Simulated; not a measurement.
# The band structure of La₂O₃, by element

La₂O₃ in the trigonal space group P3̄m1, with a = 3.931 Å and c = 6.112 Å. Calculated with the PBE functional (a plane-wave cutoff of 420 eV and 6 × 6 × 4 k-points). The size of the dots shows how much of each state lies on each element, as shares of the weight projected on atoms.

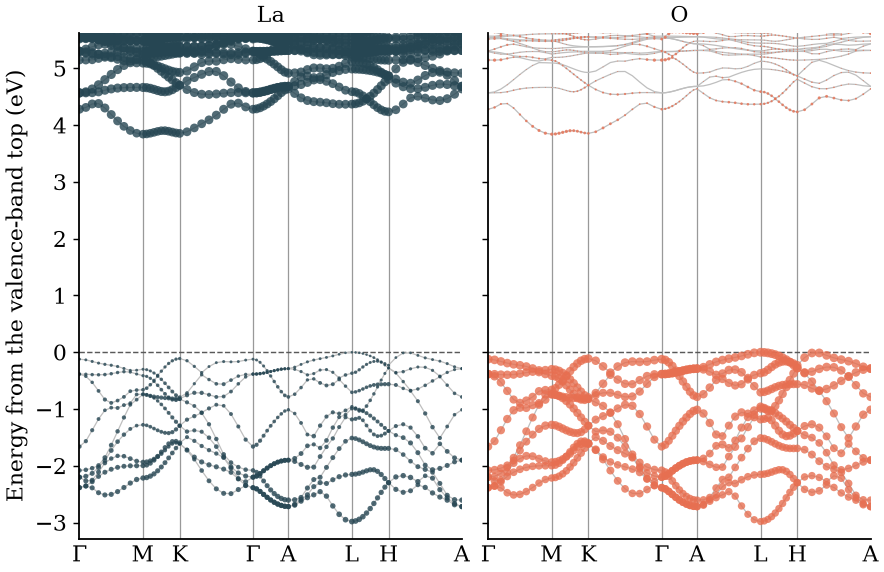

At the valence-band top, at L, 93 % of the weight lies on O and 7 % on La. At the conduction-band bottom, at M, 88 % of the weight lies on La and 12 % on O. Along this path the valence-band top lies at L and the conduction-band bottom at M. That makes an indirect gap of 3.84 eV. Vertical transitions start at 3.97 eV, at K. Another maximum, between H and A (about 30 % of the way from H), lies only 12 meV lower. Another minimum, at K, lies only 14 meV higher. Gaps from PBE tend to fall short of measured ones, often by a third or more.

The run (SCF, bands and DOS, PBE, La2O3, 5 atoms, k-mesh 6×6×4, cutoff 420 eV, dense mesh 12×12×8) took 11 s on 4 threads of Arm Neoverse N1, shared host.
